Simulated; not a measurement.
**Single-point calculation of C2H4BS (charge −1)**

The run: single-point calculation of C2H4BS, charge −1. Method and program: RHF-CCSD(T), frozen core/def2-TZVPPD.

The geometry comes from this level: PBE0-D4/def2-TZVPD.

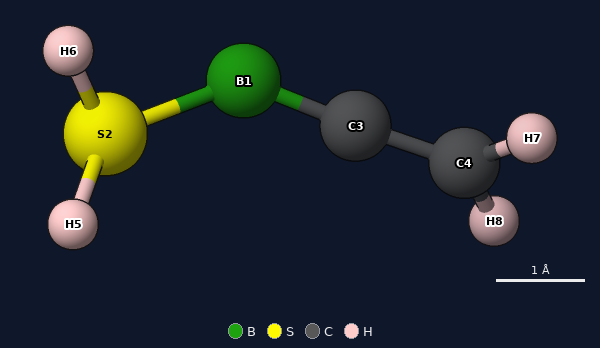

Figure 1. The input geometry (ball-and-stick view, seen at a tilt; atoms are numbered from 1 in the order of the input). Bond lengths as drawn: B–C 1.39 Å, B–S 1.78 Å, C–C 1.32 Å, C–H 1.09 Å and H–S 1.34 to 1.60 Å.

### Summary

- outcome: converged
- total energy: −13629.2645 eV
- mean-field energy: −13609.6021 eV
- CCSD correlation: −18.5275 eV
- (T) correction: −1.1349 eV
- T1 diagnostic: 0.019
- SCF solution under orbital rotations: stable within restricted orbitals
- hardware: 2 threads of Arm Neoverse N1, 23 GiB of memory available, shared host
- wall time: 3.4 min (CPU time 6.7 min)
- peak memory: 3.8 GiB

### Input
```yaml
crystal:
  periodic: [false, false, false]
  atoms:
    - {symbol: B, position_ang: [0.455745, 0.827334, -0.210006]}
    - {symbol: S, position_ang: [-0.524291, 1.960238, 0.755242]}
    - {symbol: C, position_ang: [0.328314, -0.495147, -0.616524]}
    - {symbol: C, position_ang: [0.274196, -1.751342, -1.033290]}
    - {symbol: H, position_ang: [-1.490489, 1.686905, 2.001535]}
    - {symbol: H, position_ang: [0.353042, 2.436590, 1.646872]}
    - {symbol: H, position_ang: [0.850945, -2.555254, -0.565347]}
    - {symbol: H, position_ang: [-0.352472, -2.070241, -1.871901]}
basis:
  gaussian: {orbitals: "def2-TZVPPD.json"}
total_charge: -1
correlation: {method: ccsd_t}
```

Launch command:
```bash
dft run in.yaml --threads 2 --pin off --events-out ev --progress --plain --max-ram 4352MiB
```

### Output
```
Functional definition: HF
  name "HF"
  cite "Fock, Z. Phys. 61, 126 (1930) doi:10.1007/BF01340294"
  parent pbe
  exchange = exact_x
  correlation = 0
1337 factors; integrals over basis functions are off by at most 5.7e-4 eV
mean field evaluation 1: about -13604.9950 eV, gradient 3.3e1 eV
mean field evaluation 2: about -13605.1331 eV, gradient 3.3e1 eV
mean field evaluation 4: about -13609.4400 eV, gradient 4.7e0 eV
mean field evaluation 8: about -13609.5980 eV, gradient 5.5e-1 eV
mean field evaluation 16: about -13609.6021 eV, gradient 2.7e-6 eV
mean field evaluation 32: about -13604.8171 eV, gradient 6.9e0 eV
mean field -13609.60209141 eV, -500.1436519398 hartree, gradient 2.7e-6 eV, S^2 0.000000; 0 other end points of the search recorded, 0 dependent functions left out; unrestricted orbitals would lower it
8 core orbitals not correlated: weight in the atoms' cores, before any rotation towards them, 1.000 or more for the frozen orbitals, at most 0.000 for the correlated occupied ones
reference -13609.60209141 eV, -500.1436519398 hartree; 11, 11 occupied and 211, 211 virtual orbitals, 1337 factors
second order -17.66165156 eV of doubles, -0.00000000 eV of singles
cycle   1  -17.82183167 eV  change   -1.6e-1 eV  update   1.3e-1
cycle   2  -18.37666104 eV  change   -5.5e-1 eV  update   4.5e-2
cycle   3  -18.53895793 eV  change   -1.6e-1 eV  update   2.5e-2
cycle   4  -18.52955874 eV  change    9.4e-3 eV  update   8.4e-3
cycle   5  -18.52699474 eV  change    2.6e-3 eV  update   4.7e-3
cycle   6  -18.52803520 eV  change   -1.0e-3 eV  update   1.7e-3
cycle   7  -18.52742685 eV  change    6.1e-4 eV  update   8.7e-4
cycle   8  -18.52734396 eV  change    8.3e-5 eV  update   4.1e-4
cycle   9  -18.52749702 eV  change   -1.5e-4 eV  update   1.9e-4
cycle  10  -18.52747165 eV  change    2.5e-5 eV  update   8.6e-5
cycle  11  -18.52743273 eV  change    3.9e-5 eV  update   3.6e-5
cycle  12  -18.52745360 eV  change   -2.1e-5 eV  update   2.0e-5
cycle  13  -18.52745812 eV  change   -4.5e-6 eV  update   8.5e-6
```

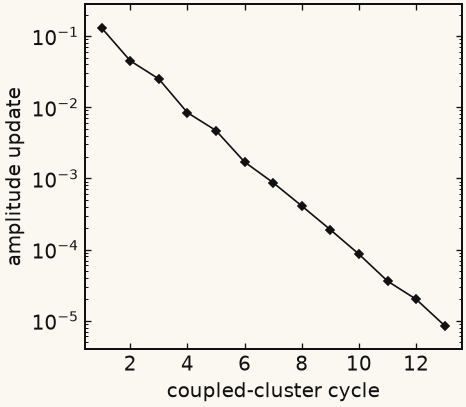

Figure 2. Convergence of the coupled-cluster equations: amplitude update against the coupled-cluster cycle. The residual falls at every step.

```
perturbative correction -1.13490295 eV, -0.0417069141 hartree
Total energy: -13629.26445248 eV, -500.8662303815 hartree
```
